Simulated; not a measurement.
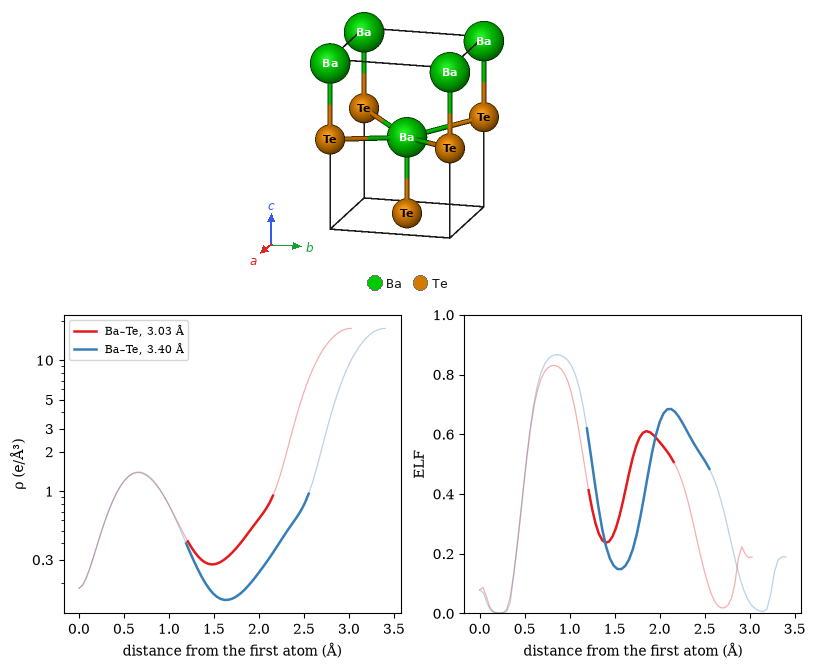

*BaTe. Valence electron density and ELF along straight lines between neighbouring atoms. Thin, pale parts lie inside the atomic spheres. The structure is drawn too.*

Space group I4mm; changed on purpose from its base cell (mode 4 frozen in at -0.191 Å, equal normal strain along x, y and z -0.0250); not relaxed (largest force 1.5 eV/Å); computed pressure about 4 GPa in this cell.

Theory: DFT PBEsol, scalar-relativistic, plane waves, PAW.

Core electrons are frozen (PAW), and the valence fields are smoothed inside the atomic spheres.

```
Ba Te
1.0
     0.00000   -3.38461   -3.38461
     0.00000    3.38461   -3.38461
     6.76922    0.00000    0.00000
Ba Te
2 2
Direct
  0.50000 0.50000 0.47444
  0.00000 0.00000 0.97444
  0.50000 0.50000 0.02751
  0.00000 0.00000 0.52751
```

**What can be read from the curves?**

Ba–Te (3.03 Å): ρ at the midpoint is about 0.28 e/Å³; the ELF is about 0.30 at the midpoint; no shared electron pair shows on this line.
Ba–Te (3.40 Å): ρ at the midpoint is about 0.15 e/Å³; the ELF peaks at about 0.70 in the valence shell of Te, 1.3 Å from its nucleus, and drops to about 0.15 between the two atoms: no shared electron pair shows on this line.

Time and hardware: the PBEsol single point behind this (2 atoms in its input) took 20 s of wall time on one thread of Arm Neoverse N1, with a peak memory of 0.38 GiB. Command: `dft run input.yaml --threads 1 --pin off --max-ram 2048MiB --backend cpu --events-out ev --progress --plain --runs-dir out`. The host was shared, so the time is rough. The program was a development build.
